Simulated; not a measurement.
# Mg_i (8-fold void) (+2) in a 54-atom cell of MgO (Fm-3m)

Aim: the structure, spin and electronic states of Mg_i (8-fold void) in MgO (Fm-3m) with charge +2. The model is a cell of 54 host atoms with 1 Mg put in.

Calculated with an electronic-structure code; plane-wave PAW DFT, r2SCAN; relaxation and single points of a defect supercell at fixed charge in a uniform background.

### 1. The starting structure

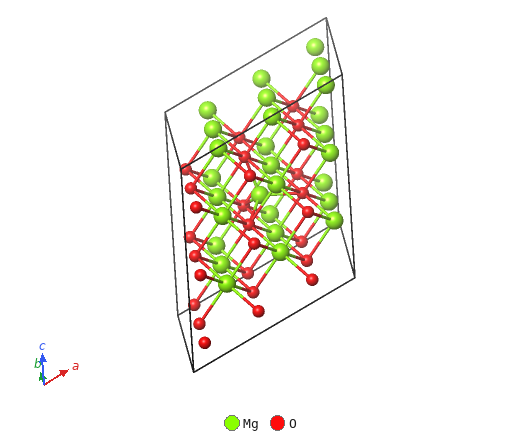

The cell as given, slightly off an axis (magnesium green, oxygen red). Bonds to atoms that aren't drawn are left out.

The cell holds 55 atoms: 28 Mg and 27 O. Cell: a = 8.925 Å, b = 8.925 Å, c = 8.925 Å, α = 60.0°, β = 60.0°, γ = 60.0°. It derives from MgO (space group Fm-3m). Nearest the centre at fractional (0.250, 0.250, 0.917): Mg55 at 0.00 Å, Mg25 at 1.82 Å, O2 at 1.82 Å, Mg19 at 1.82 Å, O24 at 1.82 Å, O12 at 1.82 Å, Mg7 at 1.82 Å, Mg29 at 1.82 Å. The cell carries charge +2.

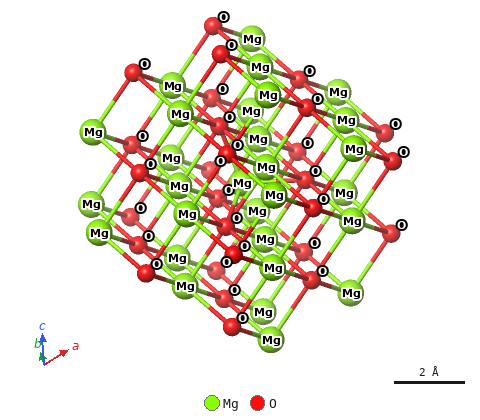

The atoms within 5 Å of the centre.

As a file:

```xyz
55
Lattice="0.0000 6.3112 6.3112 6.3112 0.0000 6.3112 6.3112 6.3112 0.0000" Properties=species:S:1:pos:R:3 pbc="T T T"
Mg    0.0000    0.0000    0.0000
O     2.1037    2.1037    2.1037
Mg    2.1037    2.1037    0.0000
O     4.2075    4.2075    2.1037
Mg    4.2075    4.2075    0.0000
O     6.3112    6.3112    2.1037
Mg    2.1037    0.0000    2.1037
O     4.2075    2.1037    4.2075
Mg    4.2075    2.1037    2.1037
O     6.3112    4.2075    4.2075
Mg    6.3112    4.2075    2.1037
O     8.4150    6.3112    4.2075
Mg    4.2075    0.0000    4.2075
O     6.3112    2.1037    6.3112
Mg    6.3112    2.1037    4.2075
O     8.4150    4.2075    6.3112
Mg    8.4150    4.2075    4.2075
O    10.5187    6.3112    6.3112
Mg    0.0000    2.1037    2.1037
O     2.1037    4.2075    4.2075
Mg    2.1037    4.2075    2.1037
O     4.2075    6.3112    4.2075
Mg    4.2075    6.3112    2.1037
O     6.3112    8.4150    4.2075
Mg    2.1037    2.1037    4.2075
O     4.2075    4.2075    6.3112
Mg    4.2075    4.2075    4.2075
O     6.3112    6.3112    6.3112
Mg    6.3112    6.3112    4.2075
O     8.4150    8.4150    6.3112
Mg    4.2075    2.1037    6.3112
O     6.3112    4.2075    8.4150
Mg    6.3112    4.2075    6.3112
O     8.4150    6.3112    8.4150
Mg    8.4150    6.3112    6.3112
O    10.5187    8.4150    8.4150
Mg    0.0000    4.2075    4.2075
O     2.1037    6.3112    6.3112
Mg    2.1037    6.3112    4.2075
O     4.2075    8.4150    6.3112
Mg    4.2075    8.4150    4.2075
O     6.3112   10.5187    6.3112
Mg    2.1037    4.2075    6.3112
O     4.2075    6.3112    8.4150
Mg    4.2075    6.3112    6.3112
O     6.3112    8.4150    8.4150
Mg    6.3112    8.4150    6.3112
O     8.4150   10.5187    8.4150
Mg    4.2075    4.2075    8.4150
O     6.3112    6.3112   10.5187
Mg    6.3112    6.3112    8.4150
O     8.4150    8.4150   10.5187
Mg    8.4150    8.4150    8.4150
O    10.5187   10.5187   10.5187
Mg    7.3631    7.3631    3.1556
```

The host's dielectric constants go in as inputs: 3.24 for the electrons alone, 10.37 with the ions, from a response run on this crystal (DFPT, PBEsol) at that run's own cell.

The cell's shortest repeat is 8.9 Å.

### 2. Relaxation, r2SCAN

Each atom starts 0.05 Å or so off its site in a random direction: a symmetric start keeps its symmetry, and would miss off-centre moves and Jahn–Teller distortions. Forces are taken at one point at (¼, ¼, ¼). The cell holds 2 electrons fewer than the neutral one, with a uniform background that keeps it neutral on the whole.

File qp2.relax/input.yaml:

```yaml
crystal:
  lattice:
    - [0.0, 2.10374764, 2.10374764]
    - [2.10374764, 0.0, 2.10374764]
    - [2.10374764, 2.10374764, 0.0]
  atoms:
    - { symbol: Mg, position: [0.0, 0.0, 0.0] }
    - { symbol: O, position: [0.5, 0.5, 0.5] }
  supercell: [3, 3, 3]
  defects: [{ interstitial: { symbol: Mg, position: [0.25, 0.25, 0.916667] } }]
total_charge: 2
basis:
  ecutwfc: 500
  xc_grid: 2
hamiltonian:
  xc: r2scan
  pseudopotentials: { kind: paw, paw: { folder: soft_1 } }
kpoints:
  mp_grid: { grid: [1, 1, 1], shift: [0.25, 0.25, 0.25] }
scf:
  occupations: { method: fixed }
  max_iter: 80
output:
  forces: true
  charged_corrections: { epsilon: 3.24, static_epsilon: 10.37 }
relax:
  f_tol: 0.02
  max_steps: 80
  random_displacement: { amplitude: 0.05, seed: 1106 }
checkpoint:
  write: "../qp2.relax.run"
  compress: false
  write_wavefunctions: true
  write_every: 100000
```

Launch:

```
> dft run input.yaml --threads 4 --pin off --max-ram 7536MiB --backend cpu --events-out ev --progress --plain --runs-dir out
```

Numbers of over 12 decimals in the logs are rounded to 6 here.

Log:

```text
[... repeated set-up lines and file paths are left out, and long positions are rounded to six places ...]
Engine: dft, x86_64-unknown-linux-gnu
Pseudopotentials: kind: paw
Pseudopotential: Mg, paw, valence charge 10, recommended cutoff 500 eV (meta_gga), soft_1/Mg.paw
Pseudopotential: O, paw, valence charge 6, recommended cutoff 500 eV (meta_gga), soft_1/O.paw
Functional definition: r2SCAN
  parameter k0 = 0.174
  parameter k1 = 0.065
  parameter a1 = 4.9479
  exchange = r2scan_x(k0 = k0, k1 = k1, a1 = a1)
  correlation = r2scan_c
Crystal: 55 atoms, lattice volume = 502.776 Å³
Basis set: ecut = 500 eV, 12675 PW (Γ), exchange–correlation on 144×144×144 points (8 copies of the dense FFT grid, shifted against one another)
Bands: 275, of which v1, the nominal top of the filled ones, is band 220 counted from 1 (219 counted from 0)
Symmetry: 1 space group operations
k-points: 1
Non-local potential: Mg, projectors of the file, l = 0: 3, l = 1: 2, l = 2: 1
Non-local potential: O, projectors of the file, l = 0: 2, l = 1: 2, l = 2: 1
PAW form: soft (Blöchl's): semilocal exchange-correlation on the pseudo side does not see the compensation charge
PAW frozen core: Mg, regenerated for the run's functional (the file was generated under x = pbe(κ = 0.804, μ = 0.219515), c = pbe(β = 0.066725))
PAW frozen core: O, regenerated for the run's functional (the file was generated under x = pbe(κ = 0.804, μ = 0.219515), c = pbe(β = 0.066725))
PAW one-centre angular grid: Mg, 302 points (default); XC on 224 Gauss nodes
PAW one-centre angular grid: O, 302 points (default); XC on 160 Gauss nodes
Initial density: superposition of atomic densities (chi_scale 0.1, normalization cell, long waves kept (reshape's long-wave potential 0.27 eV rms))
Initial wavefunctions: pseudopotential atomic-orbital guess
Functional: x = r2scan, c = r2scan; τ floored in thin density (d = 2e-4 eV/Å³)
SCF iter   1: F=—  HF=-69376.780888 eV  |F-HF|=—  |Δ(HF+E_count)|=         —  Δρ=9.03e-2  dr2=2.36e1  dr2_τ=1.98e0  ethr=3.10e-3  ⟨swp⟩=5.0  Hψ=898  notcnv=0  defer=53
preconditioner: auto → Resta (q_TF=auto, 2.668 Å⁻¹)  ε∞=3.1  [insulator: Δε(μ)=4.636 eV  Ē_g=16.996 eV  n_scr=168 (ndim 8)  ℏωp=24.3 eV  f_vac=0.000  ε∞_Penn≈3.1]
SCF iter   2: F=—  HF=-69382.008786 eV  |F-HF|=—  |Δ(HF+E_count)|=    5.23e0  Δρ=4.54e-2  dr2=6.67e0  dr2_τ=2.87e-1  ethr=3.10e-3  ⟨swp⟩=3.0  Hψ=492  notcnv=0  defer=53
SCF iter   3: F=—  HF=-69386.101548 eV  |F-HF|=—  |Δ(HF+E_count)|=    4.09e0  Δρ=1.04e-2  dr2=3.35e-1  dr2_τ=3.77e-2  ethr=1.52e-3  ⟨swp⟩=3.0  Hψ=419  notcnv=0  defer=53
SCF iter   4: F=—  HF=-69386.338315 eV  |F-HF|=—  |Δ(HF+E_count)|=   2.37e-1  Δρ=3.94e-3  dr2=5.73e-2  dr2_τ=8.34e-3  ethr=7.61e-5  ⟨swp⟩=3.0  Hψ=405  notcnv=0  defer=53
SCF iter   5: F=—  HF=-69386.332917 eV  |F-HF|=—  |Δ(HF+E_count)|=   5.40e-3  Δρ=8.69e-4  dr2=1.94e-3  dr2_τ=1.66e-4  ethr=1.30e-5  ⟨swp⟩=3.0  Hψ=417  notcnv=0  defer=53
SCF iter   6: F=—  HF=-69386.336604 eV  |F-HF|=—  |Δ(HF+E_count)|=   3.69e-3  Δρ=2.03e-4  dr2=1.36e-4  dr2_τ=1.72e-5  ethr=4.41e-7  ⟨swp⟩=2.0  Hψ=335  notcnv=0  defer=53
SCF iter   7: F=-69386.336621 eV  HF=-69386.336618 eV  |F-HF|=2.41e-6  |Δ(HF+E_count)|=   1.48e-5  Δρ=5.86e-5  dr2=9.94e-6  dr2_τ=1.49e-6  ethr=2.27e-9  ⟨swp⟩=3.0  Hψ=1068  notcnv=0
SCF 1 converged in 7 iterations: F = -69386.336621 eV  dr2 = 9.94e-6
  greatest PAW one-centre occupation: 1.001 electrons in one spin orbital (limit 2), on the Mg atom at site 54 (counted from 0), in its partial waves of l = 1
relax step   1: F+E_penalty+E_count = -69386.33662082 eV  Δ(F+E_penalty+E_count) = +0.000e0 eV  max|allowed force component| = 7.883e0 eV/Å  Δτ_max = 0.0000 Å  (7 SCF iters, dr2 threshold 1.00e-5 eV, accepted)
[... the SCF cycles and remarks between the steps are left out from here to the last step ...]
relax step   2: F+E_penalty+E_count = -69392.44688085 eV  Δ(F+E_penalty+E_count) = -6.110e0 eV  max|allowed force component| = 4.469e0 eV/Å  Δτ_max = 0.1590 Å  (6 SCF iters, dr2 threshold 1.00e-4 eV, accepted)
relax step   3: F+E_penalty+E_count = -69395.54206687 eV  Δ(F+E_penalty+E_count) = -3.095e0 eV  max|allowed force component| = 1.244e0 eV/Å  Δτ_max = 0.2000 Å  (6 SCF iters, dr2 threshold 1.00e-4 eV, accepted)
relax step   4: F+E_penalty+E_count = -69395.85694014 eV  Δ(F+E_penalty+E_count) = -3.149e-1 eV  max|allowed force component| = 7.885e-2 eV/Å  Δτ_max = 0.1049 Å  (6 SCF iters, dr2 threshold 1.00e-4 eV, accepted)
relax step   5: F+E_penalty+E_count = -69395.85846276 eV  Δ(F+E_penalty+E_count) = -1.523e-3 eV  max|allowed force component| = 2.184e-2 eV/Å  Δτ_max = 0.0111 Å  (6 SCF iters, accepted)
relax step   6: F+E_penalty+E_count = -69395.85846793 eV  Δ(F+E_penalty+E_count) = -5.164e-6 eV  max|allowed force component| = 2.338e-2 eV/Å  Δτ_max = 0.0044 Å  (5 SCF iters, accepted)
SCF iter   1: F=—  HF=-69395.857880 eV  |F-HF|=—  |Δ(HF+E_count)|=         —  Δρ=2.57e-4  dr2=1.63e-4  dr2_τ=3.70e-4  ethr=3.57e-7  ⟨swp⟩=5.0  Hψ=762  notcnv=0  defer=53
SCF iter   2: F=—  HF=-69395.857901 eV  |F-HF|=—  |Δ(HF+E_count)|=   2.09e-5  Δρ=1.33e-4  dr2=3.81e-5  dr2_τ=3.77e-6  ethr=3.71e-8  ⟨swp⟩=2.0  Hψ=488  notcnv=0  defer=53
SCF iter   3: F=—  HF=-69395.858498 eV  |F-HF|=—  |Δ(HF+E_count)|=   5.97e-4  Δρ=3.43e-5  dr2=3.98e-6  dr2_τ=6.95e-7  ethr=8.66e-9  ⟨swp⟩=2.0  Hψ=414  notcnv=0  defer=46
SCF iter   4: F=—  HF=-69395.858499 eV  |F-HF|=—  |Δ(HF+E_count)|=   1.11e-6  Δρ=7.90e-6  dr2=1.15e-7  dr2_τ=1.05e-8  ethr=9.06e-10  ⟨swp⟩=2.0  Hψ=449  notcnv=0  defer=46
SCF iter   5: F=-69395.858499 eV  HF=-69395.858499 eV  |F-HF|=3.06e-9  |Δ(HF+E_count)|=   1.08e-7  Δρ=1.56e-6  dr2=9.10e-9  dr2_τ=1.60e-9  ethr=2.27e-11  ⟨swp⟩=4.0  Hψ=791  notcnv=0
SCF 7 converged in 5 iterations: F = -69395.858499 eV  dr2 = 9.10e-9
relax step   7: F+E_penalty+E_count = -69395.85849947 eV  Δ(F+E_penalty+E_count) = -3.155e-5 eV  max|allowed force component| = 1.488e-2 eV/Å  Δτ_max = 0.0040 Å  (5 SCF iters, accepted)
NSCF: frozen V_eff on 1 k-points
the band table was solved once a step of the walk had ended and its energy, with any forces and stress, was formed, with the checks that follow a solve (1131 applications of the Hamiltonian). They found nothing against the state; [...]
iter 1 solved again at ethr=2.06e-12 eV; its pass at ethr=3.10e-3 eV (dr2=9.07e-9 eV) is discarded
SCF iter   1: F=—  HF=-69395.858499 eV  |F-HF|=—  |Δ(HF+E_count)|=         —  Δρ=1.56e-6  dr2=9.08e-9  dr2_τ=1.60e-9  ethr=2.06e-12  ⟨swp⟩=2.0  Hψ=831  notcnv=0
SCF iter   2: F=-69395.858499 eV  HF=-69395.858499 eV  |F-HF|=5.97e-10  |Δ(HF+E_count)|=  1.16e-10  Δρ=5.92e-7  dr2=1.47e-9  dr2_τ=2.12e-10  ethr=2.06e-12  ⟨swp⟩=3.0  Hψ=583  notcnv=0
SCF 8 converged in 2 iterations: F = -69395.858499 eV  dr2 = 1.47e-9
NSCF: frozen V_eff on 1 k-points
the band table was solved once a step of the walk had ended and its energy, with any forces and stress, was formed, with the checks that follow a solve (796 applications of the Hamiltonian). They found nothing against the state; [...]
SCF converged after 2 iterations
Free energy (F): -69395.858499 eV
Harris-Foulkes:  -69395.858499 eV  (|F-HF|=5.97e-10)
Internal energy: -69395.858499 eV  (E = F + TS)
E sigma→0 (E₀):  -69395.858499 eV
Fermi energy:    7.957761 eV
--- Per-component energies (eV) ---
  E_band       = -8635.647358
  E_kinetic    = 6672.001340
  E_local      = -47065.747044  (includes V_loc(G=0)·N_el)
  E_nonlocal   = 6853.664008
  E_hartree    = 15675.839334
  E_xc         = -2680.594302
  E_vxc        = -3861.164248  (∫ρ·V_xc dr)
  E_paw        = -12968.388530  (= ΣΔE_a)
  E_vpaw       = -2832.375409  (= ΣTr[D̂ρ^β])
  E_aug_tail   = 0.007366  (compensation charges beyond the density's cutoff)
  E_vtau       = 246.287929  (kinetic-family band-sum trace: ∫τ·v_τ [+ j·A + Jᵃ·Aᵃ] dr)
  E_ewald      = -35881.044436
  E_core_change = -1.596236  (= ΣΔE_core)
  E_smearing   = -0.000000  (= −TS)
  E_closure    = 0.000000  (closes the sum)
  E_deformation_potential = 37.642106  (in the stress; not in F)
  Σ components = -69395.858499   (vs F -69395.858499, Δ=0.00e0)
--- Forces (eV/Å), atoms counted from 1 ---
  atom   1  Mg    -0.00004513    -0.00019687    -0.00003062
  atom   2  O     -0.00263020    -0.00142326     0.00359179
  [... 3 atoms left out ...]
  atom   6  O     -0.00163380    -0.00198887    -0.00097195
  atom   7  Mg    -0.00131598     0.00191679     0.00280945
  atom   8  O     -0.00014211     0.00062043     0.00019960
  [... 3 atoms left out ...]
  atom  12  O      0.00738157    -0.00768422     0.00703784
  [... 6 atoms left out ...]
  atom  19  Mg    -0.00205798     0.00096133    -0.00415934
  [... 4 atoms left out ...]
  atom  24  O      0.00690398    -0.00585181    -0.00772726
  atom  25  Mg     0.00244060    -0.00207717     0.00216373
  [... 3 atoms left out ...]
  atom  29  Mg     0.00250752    -0.00028661     0.00015981
  [... 25 atoms left out ...]
  atom  55  Mg    -0.00826932     0.01522431    -0.00114439
  max |Σ_I F_I| component: 1.70e-2 eV/Å
--- Charged-cell corrections in eV (Makov–Payne, q = +2.000 e, ε = 10.370) ---
  F (periodic)     = -69395.858499  (uncorrected; the corrections below are reported, never added to it)
  E_corr1          = +1.008752  (monopole, q²α_M/2εL)
  F Makov-Payne    = -69394.849747  (F + E_corr1; no measured alignment; for a localised charge, not one spread in a band: unchecked)
  no potential alignment in this run, which stands beside a crystal: run the host's input off dft write-host-input, and read the two finished runs by dft place-levels (neither reads a slab, a wire or a sheet, whose cell leaves a vacuum)
--- Band table (eV) ---
  k-point 0: bands = ["-67.7618", "-67.5816", "-67.5739", "-67.5733", [... 267 left out ...] "21.5262", "21.5262", "21.6001", "21.7267"]
--- Relaxed structure (7 steps of the walk, 7 accepted, 0 SCFs on fresh bases) ---
  F+E_penalty+E_count = -69395.85849947 eV   max|allowed force component| = 1.488e-2 eV/Å
  atoms:
    - { symbol: Mg, position: [-0.001716, -0.002341, 0.001182] }
    - { symbol: O, position: [0.166620, 0.166020, 0.168513] }
    [... 3 atoms left out ...]
    - { symbol: O, position: [0.166793, 0.166157, 0.833310] }
    - { symbol: Mg, position: [-0.054796, 0.351449, 0.018610] }
    - { symbol: O, position: [0.165866, 0.502328, 0.169457] }
    [... 3 atoms left out ...]
    - { symbol: O, position: [0.166644, 0.501382, 0.833155] }
    [... 6 atoms left out ...]
    - { symbol: Mg, position: [0.352050, -0.055209, 0.018523] }
    [... 4 atoms left out ...]
    - { symbol: O, position: [0.501994, 0.166037, 0.833139] }
    - { symbol: Mg, position: [0.352526, 0.351823, 0.019022] }
    [... 3 atoms left out ...]
    - { symbol: Mg, position: [0.352092, 0.351409, 0.611783] }
    [... 25 atoms left out ...]
    - { symbol: Mg, position: [0.250622, 0.250242, 0.917213] }
```

Elapsed: 92 s, on 4 threads of Intel Xeon Platinum 8259CL at 2.50GHz (Skylake/Cascade Lake), shared host; peak memory 1.6 GiB; 5.4 min of CPU time.

The steps of the relaxation:

```csv
step,energy less that of the first step (eV),largest force component (eV/Å)
1,0.0000,7.8826
2,-6.1103,4.4685
3,-9.2054,1.2438
4,-9.5203,0.0788
5,-9.5218,0.0218
6,-9.5218,0.0234
7,-9.5219,0.0149
```

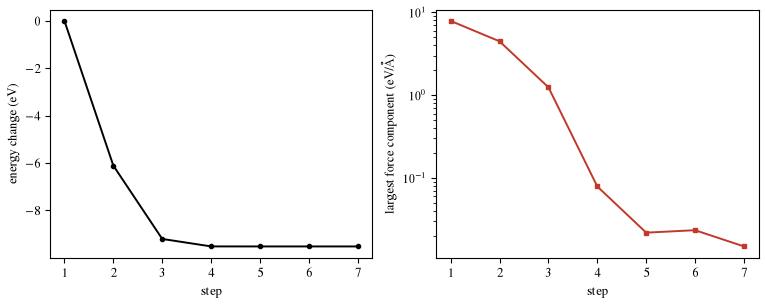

Energy and largest force along the relaxation.

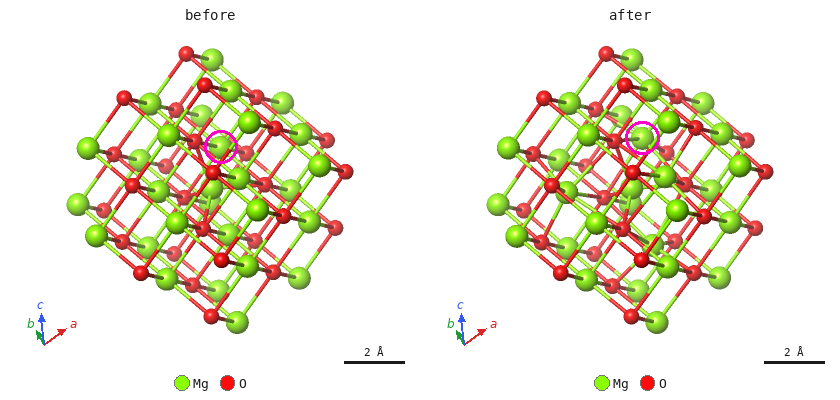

Before and after: the atoms that start within 5 Å of the centre. Mg25, which moves most, is ringed if it is among them.

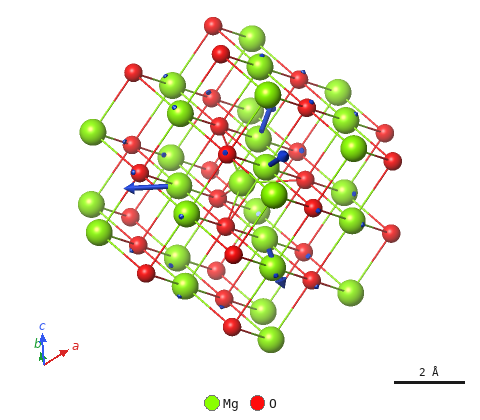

Displacements in the relaxation from the typed sites near the centre, exaggerated, the mean shift taken out; the longest in the cell stands for 0.41 Å.

The atoms that moved most (Å, from the sites as typed, ahead of the random displacement, the mean shift of all atoms taken out):

| atom | dx | dy | dz | length |
| --- | --- | --- | --- | --- |
| Mg25 | 0.236 | 0.236 | 0.236 | 0.409 |
| Mg7 | 0.231 | -0.233 | -0.234 | 0.403 |
| Mg29 | -0.233 | -0.233 | 0.230 | 0.402 |
| Mg19 | -0.233 | 0.230 | -0.232 | 0.401 |
| O20 | 0.008 | 0.031 | 0.008 | 0.033 |
| O30 | 0.008 | 0.008 | 0.031 | 0.033 |
| O8 | 0.031 | 0.008 | 0.008 | 0.033 |
| O38 | 0.007 | -0.007 | -0.031 | 0.033 |

The largest force component ends at 0.0149 eV/Å, within the tolerance of 0.02 eV/Å. The energy fell by 9.52 eV, counted from the randomly displaced start.

Neighbours of Mg55 at the end:

```csv
atom,distance (Å)
O12,1.830
O2,1.831
O24,1.832
O6,1.835
Mg25,2.225
Mg7,2.226
Mg29,2.226
Mg19,2.226
```

[end of part 1 of 2]

[Logs are printed without paths, hosts, clocks, repeated set-up lines and the standing remarks that a program may print on its own settings, such as how far it seeks lower states.]

[Hosts, paths, dates, database ids (printed as entryN), source tags and the programs' standing remarks are cut or masked in the printed files.]

[A defect's name tells the site on which it was built; relaxed atoms can leave that site.]

[For some hosts the program warned that the k-mesh of the response run may be too coarse for force constants and the static dielectric constant; such warnings are not shown here.]
